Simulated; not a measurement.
# Formation energy of V_Cl in Li₂ZnCl₄

A Cl vacancy (V_Cl) in Li₂ZnCl₄ (Fd3̄m), in a supercell of 56 atoms. The total energies were computed with PBEsol. Formation energies are given with chemical potentials of the pure elements. For Cl this is the Cl-rich limit, where the defect costs the most; other conditions shift all charge states alike. The solid line is the lowest formation energy, dotted lines continue each charge state, and the slope is the charge.

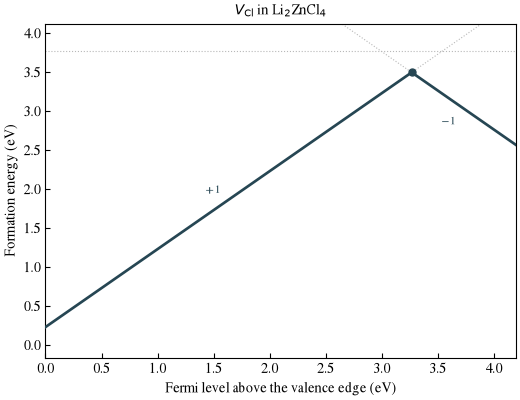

From the valence edge to the conduction edge the lowest charge state goes +1 → −1. The transition level is ε(+1/−1) = 3.27 eV, counted from the valence edge. 0 is never the lowest state: the defect goes from +1 straight to −1, which is called negative-U behaviour.

| charge state | formation energy at the valence edge (eV) | at the conduction edge (eV) |
| --- | --- | --- |
| +1 | 0.23 | 4.42 |
| 0 | 3.77 | 3.77 |
| −1 | 6.76 | 2.57 |

Charge states from +1 to −1 were run. Charged states carry corrections for the periodic images and the potential's zero, of up to 0.39 eV. PBEsol gives a gap of 4.20 eV, probably less than the measured one, and it can misplace deep levels by an eV or more. Whether Li₂ZnCl₄ takes this structure at room conditions isn't tested here.

Wall times in the study that this comes from, which may hold more runs than are used here, all on 4 threads of Arm Neoverse V1, shared host:

| run | level | formula | atoms | charge | k-mesh | cutoff | runs | wall time |
| --- | --- | --- | --- | --- | --- | --- | --- | --- |
| relaxation of atoms | PBEsol | Li16Zn8Cl31 | 55 | -1 | 1×1×1 | 420 eV | 1 | 95 s |
| relaxation of atoms | PBEsol, spin-polarised | Li16Zn8Cl31 | 55 | 0 | 1×1×1 | 420 eV | 1 | 2 min |
| relaxation of atoms | PBEsol | Li16Zn8Cl31 | 55 | +1 | 1×1×1 | 420 eV | 1 | 81 s |
| relaxation of atoms | PBEsol | Li2ZnCl4 | 56 | 0 | 1×1×1 | 420 eV | 1 | 16 s |
| SCF and bands | PBEsol | Li2ZnCl4 | 14 | 0 | 5×5×5 | 420 eV | 2 | 15 s each |
| SCF, from a saved state | PBEsol | Li16Zn8Cl31 | 55 | -1 | 2×2×2 | 420 eV | 1 | 83 s |
| SCF, from a saved state | PBEsol, spin-polarised | Li16Zn8Cl31 | 55 | 0 | 2×2×2 | 420 eV | 2 | 3 to 3.4 min each |
| SCF and fields at the nuclei, from a saved state | PBEsol, spin-polarised | Li16Zn8Cl31 | 55 | 0 | 2×2×2 | 420 eV | 1 | 3.2 min |
| SCF, from a saved state | PBEsol | Li16Zn8Cl31 | 55 | +1 | 2×2×2 | 420 eV | 1 | 97 s |
| SCF | PBEsol | Li2ZnCl4 | 56 | 0 | 2×2×2 | 420 eV | 1 | 14 s |
| place-levels (post-processing) | PBEsol | Li16Zn8Cl31 | 55 | 0 | – | – | 1 | 0.39 s |

Each time is that of one step. Some steps read the files of earlier runs, which need not all be listed here.
